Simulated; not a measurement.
# Optical spectrum of WS2 (Tungstenite), level by level

Aim: to see which settings the spectrum of WS2 (Tungstenite) depends on, and what each costs. The cell comes from an older database entry, whose edges can differ from later determinations, mostly by under a per cent.

Calculated with an electronic-structure code; DFT, PBE, plane-wave PAW, default files, scalar-relativistic, independent-particle optical response without local fields.

The database entry behind the starting cell differs from later determinations by our own check (an axis about 1.4 % long against later determinations), so it need not match the best structure at ambient conditions.

## 1. The structure

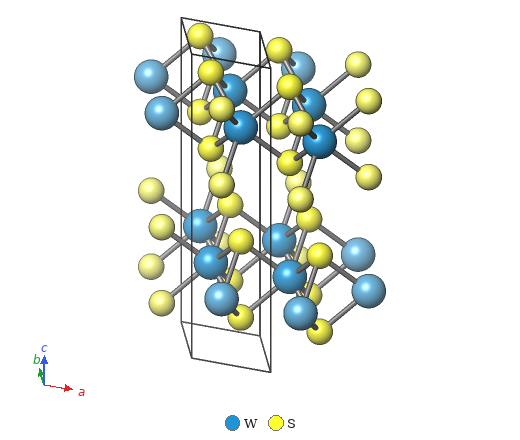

The starting structure, seen from a free direction (tungsten blue, sulfur yellow). 2×2×1 cells are drawn. Some periodic images of atoms are drawn too.

Structure file:

```cif
data_structure
_symmetry_space_group_name_H-M 'P 1'
_symmetry_Int_Tables_number 1
_cell_length_a 3.1800
_cell_length_b 3.1800
_cell_length_c 12.5000
_cell_angle_alpha 90.000
_cell_angle_beta 90.000
_cell_angle_gamma 120.000
_cell_volume 109.47
loop_
_atom_site_label
_atom_site_type_symbol
_atom_site_fract_x
_atom_site_fract_y
_atom_site_fract_z
_atom_site_occupancy
W1 W 0.66667 0.33333 0.75000 1
W2 W 0.33333 0.66667 0.25000 1
S3 S 0.66667 0.33333 0.37500 1
S4 S 0.33333 0.66667 0.87500 1
S5 S 0.66667 0.33333 0.12500 1
S6 S 0.33333 0.66667 0.62500 1
```

## 2. Spectrum

The spectrum is a sum over vertical transitions between filled and empty bands at the fixed density, so many empty bands are needed.

input.yaml

```yaml
crystal:
  lattice:
    - [3.18, 0.0, 0.0]
    - [-1.59, 2.753960784, 0.0]
    - [0.0, 0.0, 12.5]
  atoms:
    - { symbol: W, position: [0.6666666667, 0.3333333333, 0.75] }
    - { symbol: W, position: [0.3333333333, 0.6666666667, 0.25] }
    - { symbol: S, position: [0.6666666667, 0.3333333333, 0.375] }
    - { symbol: S, position: [0.3333333333, 0.6666666667, 0.875] }
    - { symbol: S, position: [0.6666666667, 0.3333333333, 0.125] }
    - { symbol: S, position: [0.3333333333, 0.6666666667, 0.625] }
kpoints:
  mp_grid: { grid: [8, 8, 2] }
scf:
  occupations: { method: fixed }
hamiltonian:
  xc: pbe
  pseudopotentials: { kind: paw }
output:
  optics:
    e_range: [0, 20]
    de: 0.05
    sigma: 0.1
    nscf_kmesh: { grid: [9, 9, 2] }
    bands: { spectra_wanted_up_to: 20 }
```

On the command line:

```sh
$ dft run input.yaml --threads 4 --pin off --max-ram 8192MiB --backend cpu --events-out ev --progress --plain --runs-dir out
```

Numbers of over 12 decimals in the logs are rounded to 6 here.

Log:

```text
[...]
Crystal: 6 atoms, lattice volume = 109.470 Å³
Basis set: ecut = 420 eV, 2129 PW (Γ)
Bands: 32, of which v1, the nominal top of the filled ones, is band 26 counted from 1 (25 counted from 0)
[...]
Space group: P63/mmc (ITA 194), of the structure as read, at distance tolerance 4.8e-5 Å
k-points: 20 of 128
[...]
preconditioner: auto → Resta (q_TF=auto, 2.410 Å⁻¹)  ε∞=7.5  [insulator: Δε(μ)=1.181 eV  Ē_g=8.379 eV  n_scr=26 (ndim 8)  ℏωp=21.3 eV  f_vac=0.025  ε∞_Penn≈7.5]
[...]
SCF 1 converged in 9 iterations: F = -24382.799854 eV  dr2 = 1.31e-12
[...]
SCF converged after 9 iterations
Free energy (F): -24382.799854 eV
[...]
Fermi energy:    11.265547 eV
[...]
(head of the table of spectra)
# eps_inf(xx yy zz) = 14.432562 14.432562 8.834802
# eps_inf_bands = all
# eps_inf_summed_bands(xx yy zz) = 14.393659 14.393659 8.800562
# eps_inf_completed(xx yy zz) = 14.432562 14.432562 8.834802
# k_sum = mesh_cells
# eps2_relative_error = 0.0006
# eps_inf_relative_error = 0.0038
# f_sum_n_eff(xx yy zz) = 43.332157 43.332157 43.782645 of n_electrons = 52.000000
# f_sum_n_eff_momentum_only(xx yy zz) = 45.120255 45.120255 45.395779
# n_bands = 76
# n_bands_set_by = photon_energy
# valid_up_to_ev = 24.601337
# evaluated_top_ev = 101.450000
# all_electron_strengths = true
# band_completion = completed
# lanczos_steps = 10
# wanted_up_to_ev = 20.000000
# change_inside_cells = 0.0026 (estimated)
```

Elapsed: 45 s, on 4 threads of Arm Neoverse V2, shared host; peak memory 1.2 GiB.

Read-outs, printed or worked out from the files:

| Property | Result |
| --- | --- |
| electronic dielectric constant ε∞, mean over x, y and z (by symmetry where fewer were run) | 12.57 |
| absorption onset, first axis (α over 10⁴ cm⁻¹, or the direct gap if that lies higher) | 1.739 eV |
| main peak of Im epsilon, first axis | 2.733 eV |
| photocurrent from vertical transitions in a film 500 nm thick on a perfect mirror (two passes), AM1.5G, no front reflection, all carriers collected | 21.35 mA/cm² |
| least direct gap on the mesh | 1.739 eV |
| bands summed | 76 |
| spectra valid up to | 24.60 eV |
| program's estimate of the k-sum error in Im epsilon | 0.06 % |
| electrons in the f-sum | 43.33 |

The Im ε has structure finer than the step of the table below, so its rows give means over 2 eV, whole bins alone (the curve runs from 0 to 20 eV). Peaks (eV: height): E ∥ x or y 2.8: 23.4, 4.6: 16.6; E ∥ z 6.1: 21.1, 8.8: 12.6.

Im ε against photon energy; means over each step:

| photon energy (eV) | E ∥ x or y | E ∥ z |
| --- | --- | --- |
| 2 | 8.00 | 0.706 |
| 4 | 15.2 | 5.16 |
| 6 | 9.98 | 13.3 |
| 8 | 4.99 | 8.43 |
| 10 | 4.16 | 7.44 |
| 12 | 3.64 | 2.92 |
| 14 | 2.15 | 1.99 |
| 16 | 1.18 | 0.967 |
| 18 | 0.588 | 0.427 |

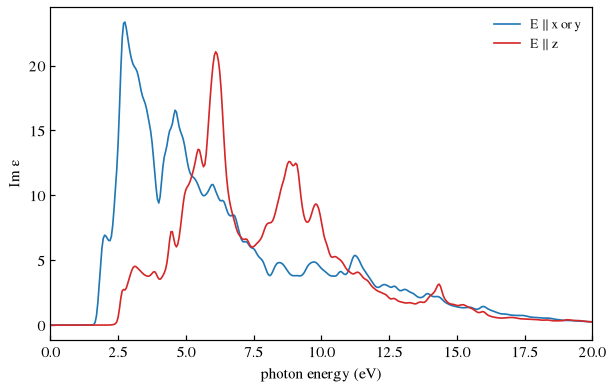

Im ε against photon energy.

## 3. Spin-orbit coupling

Does spin-orbit coupling matter here? It needs spinor wave functions, so it costs several times more.

This step: DFT, PBE, plane-wave PAW, default files, with spin-orbit coupling, independent-particle optical response without local fields.

Edit input.yaml of step 2 so:

```diff
@@ -18,3 +18,6 @@
   xc: pbe
-  pseudopotentials: { kind: paw }
+  pseudopotentials: { kind: paw_fr }
+magnetization:
+  noncollinear: true
+  spin_orbit: true
 output:
```

Log:

```text
[...]
Crystal: 6 atoms, lattice volume = 109.470 Å³
Basis set: ecut = 420 eV, 2129 PW (Γ)
Bands: 64, of which v1, the nominal top of the filled ones, is band 52 counted from 1 (51 counted from 0)
[...]
k-points: 20 of 128
[...]
SCF 1 converged in 12 iterations: F = -24432.011869 eV  dr2 = 6.08e-13
[...]
SCF converged after 12 iterations
Magnetization: |M| = 0.0000 μB,  M = (+0.0000, +0.0000, +0.0000) μB
[...]
Free energy (F): -24432.011869 eV
[...]
Fermi energy:    11.285336 eV
[...]
(head of the table of spectra)
# eps_inf(xx yy zz) = 14.565517 14.565517 8.864653
# eps_inf_bands = all
# eps_inf_summed_bands(xx yy zz) = 14.526703 14.526703 8.830317
# eps_inf_completed(xx yy zz) = 14.565517 14.565517 8.864653
# k_sum = mesh_cells
# eps2_relative_error = 0.0005
# eps_inf_relative_error = 0.0038
# f_sum_n_eff(xx yy zz) = 43.320403 43.320403 43.767197 of n_electrons = 52.000000
# f_sum_n_eff_momentum_only(xx yy zz) = 45.208829 45.208829 45.482512
# n_bands = 152
# n_bands_set_by = photon_energy
# valid_up_to_ev = 24.615743
# evaluated_top_ev = 101.200000
# all_electron_strengths = true
# band_completion = completed
# lanczos_steps = 10
# wanted_up_to_ev = 20.000000
# change_inside_cells = 0.0025 (estimated)
```

Run time: 11 min. Hardware: 4 threads; peak memory 3 GiB; 36 min of CPU time.

This step gave:

* electronic dielectric constant ε∞, mean over x, y and z (by symmetry where fewer were run): 12.67
* absorption onset, first axis (α over 10⁴ cm⁻¹, or the direct gap if that lies higher): 1.545 eV
* main peak of Im epsilon, first axis: 2.624 eV
* photocurrent from vertical transitions in a film 500 nm thick on a perfect mirror (two passes), AM1.5G, no front reflection, all carriers collected: 27.33 mA/cm²
* least direct gap on the mesh: 1.545 eV
* bands summed: 152
* spectra valid up to: 24.62 eV
* program's estimate of the k-sum error in Im epsilon: 0.05 %
* electrons in the f-sum: 43.32

The Im ε, E ∥ x or y has structure finer than the step of the table below, so its rows give means over 1 eV, whole bins alone (the curve runs from 0 to 20 eV). Peaks (eV: height): base run 2.8: 23.4, 4.6: 16.6; spin-orbit coupling 2.6: 23.2, 4.5: 15.1.

The runs together, line E ∥ x or y. Im ε, E ∥ x or y against photon energy; means over each step:

| photon energy (eV) | base run | spin-orbit coupling |
| --- | --- | --- |
| 1 | 0 | 0.0178 |
| 2 | 5.49 | 6.67 |
| 3 | 19.9 | 18.9 |
| 4 | 13.3 | 13.1 |
| 5 | 13.4 | 13.2 |
| 6 | 10.1 | 10.1 |
| 7 | 7.25 | 7.27 |
| 8 | 4.72 | 4.87 |
| 9 | 4.10 | 4.17 |
| 10 | 4.35 | 4.36 |
| 11 | 4.47 | 4.41 |
| 12 | 3.38 | 3.39 |
| 13 | 2.71 | 2.70 |
| 14 | 2.21 | 2.20 |
| 15 | 1.48 | 1.49 |
| 16 | 1.24 | 1.23 |
| 17 | 0.803 | 0.819 |
| 18 | 0.590 | 0.589 |
| 19 | 0.384 | 0.389 |

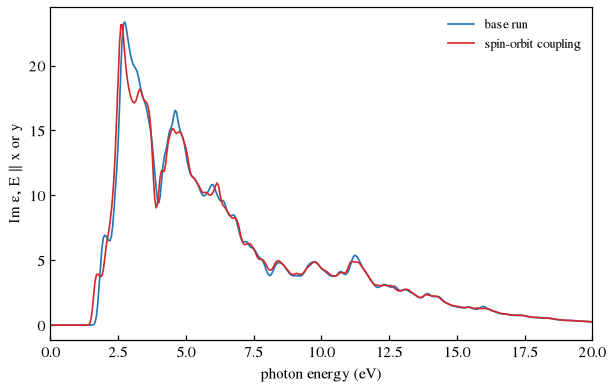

Im ε, E ∥ x or y against photon energy.

ε∞ goes from 12.6 to 12.7, the least direct gap goes from 1.74 to 1.54 eV, the onset goes from 1.74 to 1.54 eV and the main peak goes from 2.73 to 2.62 eV, at 15 times the base run's time.

## 4. Static response with local fields, r2SCAN

A static field by perturbation theory: the induced potential is included, and the Born charges come with it.

This step: DFT, r2SCAN, plane-wave PAW, default files, scalar-relativistic, static field response by perturbation theory with local fields.

input.yaml, the sections that differ from step 3:

```yaml
hamiltonian:
  xc: r2scan
  pseudopotentials: { kind: paw }
dielectric: {}
# crystal, kpoints, scf: as in step 3
# magnetization: removed
# output: removed
```

Log:

```text
[...]
Crystal: 6 atoms, lattice volume = 109.470 Å³
Basis set: ecut = 500 eV, 2775 PW (Γ), exchange–correlation on 96×96×384 points (64 copies of the dense FFT grid, shifted against one another)
Bands: 32, of which v1, the nominal top of the filled ones, is band 26 counted from 1 (25 counted from 0)
[...]
k-points: 42 of 128 (irreducible under 2 space group operations, time reversal used)
[...]
SCF 1 converged in 9 iterations: F = -24423.285471 eV  dr2 = 1.02e-11
[...]
DFPT response loops at Γ: preconditioner auto → Resta (q_TF=auto, 2.410 Å⁻¹)  ε∞=6.8 (no band partly filled); β = 1.00, the filter's whole step (`scf.mixing.beta` (0.50) is not read by the response loops at its default; to damp them type it under 1.00, their step now; it binds the ground state too); Broyden in place of MSR1
[...]
Bands: 27, of which v1, the nominal top of the filled ones, is band 26 counted from 1 (25 counted from 0)
k-points: 20 of 128 (irreducible under 8 space group operations)
[...]
SCF 1 converged in 4 iterations: F = -24423.194450 eV  dr2 = 8.40e-8
[...]
SCF converged after 9 iterations
Free energy (F): -24423.285471 eV
[...]
Fermi energy:    11.139049 eV
[...]
ε∞ (high-frequency dielectric tensor):
[...]
solved inside a basis spanned on kpoints, on 8×8×2 k-points, its susceptibility summed on 16×16×4: ε∞ is read to err by 5.9e-2, Z* by 2.1e-2 e (field_mesh: kpoints solves on kpoints); Z* is corrected for what the basis lacks
```

Elapsed: 77 s, on 4 threads; peak memory 1.7 GiB.

This step gave:

| Quantity | Value |
| --- | --- |
| electronic dielectric constant ε∞, mean over x, y and z (by symmetry where fewer were run) | 10.68 |

ε∞ with local fields:

```
13.33  0.00  0.00
 0.00 13.33  0.00
 0.00  0.00  5.40
```

Diagonal elements. Born, by row:

| atom | Z*xx (e) | Z*yy (e) | Z*zz (e) |
| --- | --- | --- | --- |
| W1 | -0.399 | -0.399 | -0.327 |
| W2 | -0.399 | -0.399 | -0.327 |
| S3 | 0.2 | 0.2 | 0.163 |
| S4 | 0.2 | 0.2 | 0.163 |
| S5 | 0.2 | 0.2 | 0.163 |
| S6 | 0.2 | 0.2 | 0.163 |

The principal values of the ε∞ with local fields are 5.40, 13.33 and 13.33.

## 5. Norm-conserving files

The geometry of step 2 again, with the potentials and the cutoff changed.

Another family of potentials for the same physics.

This step: DFT, PBE, plane waves, norm-conserving files, scalar-relativistic, independent-particle optical response without local fields.

Edit input.yaml of step 4 so:

```diff
@@ -17,4 +17,10 @@
 hamiltonian:
-  xc: r2scan
-  pseudopotentials: { kind: paw }
-dielectric: {}
+  xc: pbe
+  pseudopotentials: { kind: nc }
+output:
+  optics:
+    e_range: [0, 20]
+    de: 0.05
+    sigma: 0.1
+    nscf_kmesh: { grid: [9, 9, 2] }
+    bands: { spectra_wanted_up_to: 20 }
```

The cutoff isn't typed and follows the default for these files.

Log:

```text
[...]
Crystal: 6 atoms, lattice volume = 109.470 Å³
Basis set: ecut = 1006.821291 eV, 7979 PW (Γ)
Bands: 32, of which v1, the nominal top of the filled ones, is band 26 counted from 1 (25 counted from 0)
[...]
k-points: 20 of 128
[...]
SCF 1 converged in 8 iterations: F = -5330.697177 eV  dr2 = 9.40e-8
[...]
SCF converged after 8 iterations
Free energy (F): -5330.697177 eV
[...]
Fermi energy:    11.263393 eV
[...]
(head of the table of spectra)
# eps_inf(xx yy zz) = 14.446928 14.446928 8.842388
# eps_inf_bands = all
# eps_inf_summed_bands(xx yy zz) = 14.409000 14.409000 8.809067
# eps_inf_completed(xx yy zz) = 14.446928 14.446928 8.842388
# k_sum = mesh_cells
# eps2_relative_error = 0.0010
# eps_inf_relative_error = 0.0038
# f_sum_n_eff(xx yy zz) = 43.840376 43.840376 44.252340 of n_electrons = 52.000000
# f_sum_n_eff_momentum_only(xx yy zz) = 47.558672 47.558672 47.840614
# n_bands = 76
# n_bands_set_by = photon_energy
# valid_up_to_ev = 24.601561
# evaluated_top_ev = 101.550000
# band_completion = completed
# lanczos_steps = 18
# wanted_up_to_ev = 20.000000
# change_inside_cells = 0.0027 (estimated)
```

Run time: 69 s. Hardware: 4 threads; peak memory 1.6 GiB; 4.4 min of CPU time.

Read-outs, printed or worked out from the files:

* electronic dielectric constant ε∞, mean over x, y and z (by symmetry where fewer were run): 12.58
* absorption onset, first axis (α over 10⁴ cm⁻¹, or the direct gap if that lies higher): 1.738 eV
* main peak of Im epsilon, first axis: 2.732 eV
* photocurrent from vertical transitions in a film 500 nm thick on a perfect mirror (two passes), AM1.5G, no front reflection, all carriers collected: 21.37 mA/cm²
* least direct gap on the mesh: 1.738 eV
* bands summed: 76
* spectra valid up to: 24.60 eV
* program's estimate of the k-sum error in Im epsilon: 0.1 %
* electrons in the f-sum: 43.84

The Im ε, E ∥ x or y has structure finer than the step of the table below, so its rows give means over 1 eV, whole bins alone (the curve runs from 0 to 20 eV). Peaks (eV: height): base run 2.8: 23.4, 4.6: 16.6; norm-conserving files 2.8: 23.4, 4.6: 16.6.

The runs together, line E ∥ x or y. Table of Im ε, E ∥ x or y by photon energy; means over each step:

| photon energy (eV) | base run | norm-conserving files |
| --- | --- | --- |
| 1 | 0 | 0 |
| 2 | 5.49 | 5.50 |
| 3 | 19.9 | 19.9 |
| 4 | 13.3 | 13.2 |
| 5 | 13.4 | 13.4 |
| 6 | 10.1 | 10.1 |
| 7 | 7.25 | 7.26 |
| 8 | 4.72 | 4.75 |
| 9 | 4.10 | 4.12 |
| 10 | 4.35 | 4.35 |
| 11 | 4.47 | 4.51 |
| 12 | 3.38 | 3.42 |
| 13 | 2.71 | 2.75 |
| 14 | 2.21 | 2.25 |
| 15 | 1.48 | 1.51 |
| 16 | 1.24 | 1.28 |
| 17 | 0.803 | 0.830 |
| 18 | 0.590 | 0.612 |
| 19 | 0.384 | 0.398 |

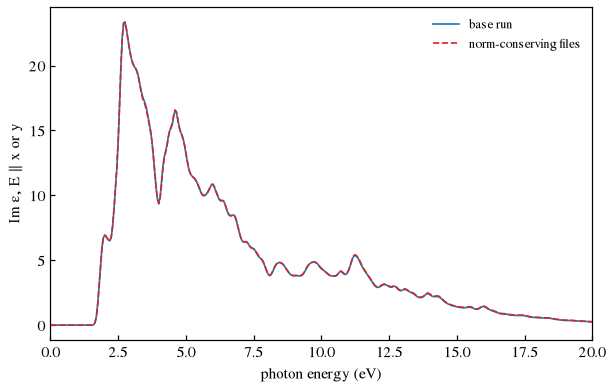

Im ε, E ∥ x or y, plotted against photon energy.

ε∞ stays at 12.6, the least direct gap stays at 1.74 eV, the onset stays at 1.74 eV and the main peak stays at 2.73 eV, at 1.5 times the base run's time.

## 6. Runs side by side

Missteps, static runs and runs along another axis are left out of this table.

Times are for 4 threads of Arm Neoverse V2, shared host. Results by setting:

| no. | run | absorption onset, first axis (α over 10⁴ cm⁻¹, or the direct gap if that lies higher) (eV) | main peak of Im epsilon, first axis (eV) | electronic dielectric constant ε∞, mean over x, y and z (by symmetry where fewer were run) | time | memory (GiB) |
| --- | --- | --- | --- | --- | --- | --- |
| 1 | spectrum | 1.739 | 2.733 | 12.57 | 45 s | 1.2 |
| 2 | spin-orbit coupling | 1.545 | 2.624 | 12.67 | 11 min | 3.0 |
| 3 | norm-conserving files | 1.738 | 2.732 | 12.58 | 69 s | 1.6 |

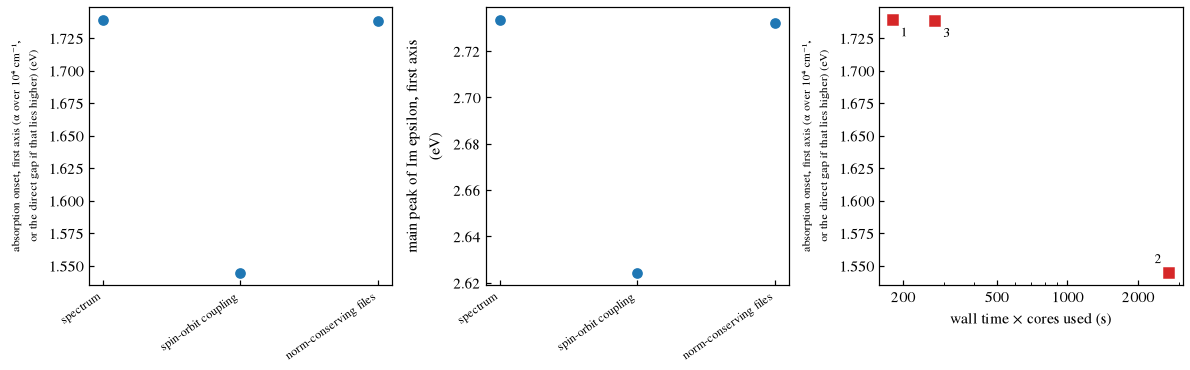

The series as plots; the last panel sets the first result against cost, with the runs numbered as in the table.

## 7. Results

| Property | Result |
| --- | --- |
| electronic dielectric constant ε∞, mean over x, y and z (by symmetry where fewer were run) (independent particles) | 12.6 |
| absorption onset, first axis (α over 10⁴ cm⁻¹, or the direct gap if that lies higher) | 1.74 eV |
| main peak of Im epsilon, first axis | 2.73 eV |
| photocurrent from vertical transitions in a film 500 nm thick on a perfect mirror (two passes), AM1.5G, no front reflection, all carriers collected | 21.4 mA/cm² |
| electronic dielectric constant ε∞, mean over x, y and z (by symmetry where fewer were run) (static response with local fields, r2SCAN) | 10.7 |

What this shows: ε∞ changes by under 1 % in “spin-orbit coupling” and “norm-conserving files”. Lines 0.1 eV wide carry a tail of absorption under the direct gap, past the threshold already at 1.68 eV. Across the runs of step 6 the absorption onset, first axis (α over 10⁴ cm⁻¹, or the direct gap if that lies higher) runs from 1.54 eV (spin-orbit coupling) to 1.74 eV (spectrum), while the wall time spans a factor of 15. In the base spectrum excitons and phonon-assisted transitions are missing, and so are local fields; PBE gaps are as a rule too small, which pulls the onset down and ε∞ up. In the base run ε includes the program's bounded estimate of what the bands above those summed add. Spin-orbit coupling is left out of the base run although heavy atoms are present.

[Logs are printed without paths, hosts, clocks, repeated set-up lines and the standing remarks that a program may print on its own settings, such as how far it seeks lower states.]

[Hosts, paths, dates, database ids (printed as entryN), source tags and the programs' standing remarks are cut or masked in the printed files.]
